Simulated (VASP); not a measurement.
# How the lattice of LaB₆ takes up heat

LaB₆ in the cubic space group Pm3̄m, a = 4.099 Å. The phonons behind the curve were computed with LDA in VASP by finite displacements in a supercell.

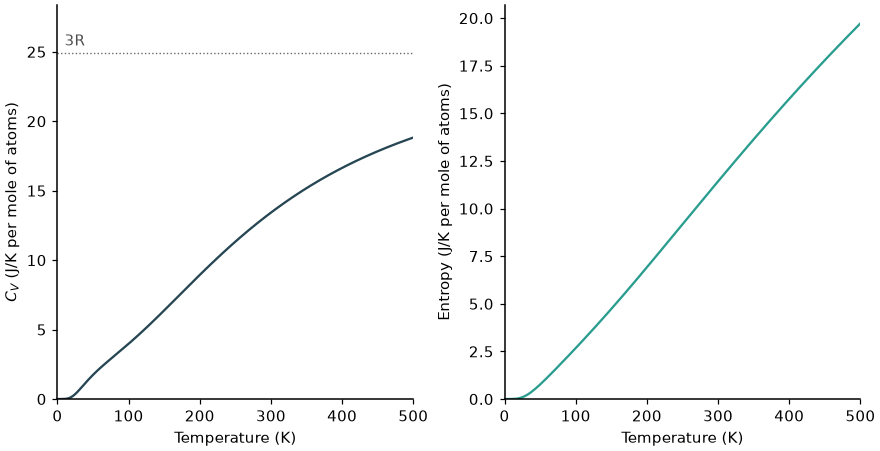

At 300 K the heat capacity is 13.4 J/K per mole of atoms, 54 % of the classical 3R = 24.9. Half of 3R is reached at 276 K. The highest phonon frequency is 1304 cm⁻¹, which corresponds to 1877 K: far below that temperature the stiffest modes are hardly excited. The vibrational entropy at 300 K is 11.4 J/K per mole of atoms. The calculation is harmonic and at constant volume, so a measured heat capacity at constant pressure lies somewhat higher at high temperature.

Measured cost: 39 min on 4 MPI ranks of AMD EPYC 7R43 (Zen 3), shared host (VASP, finite displacements, LDA, LaB6, 28 atoms, k-mesh 5×5×5, cutoff 390 eV).
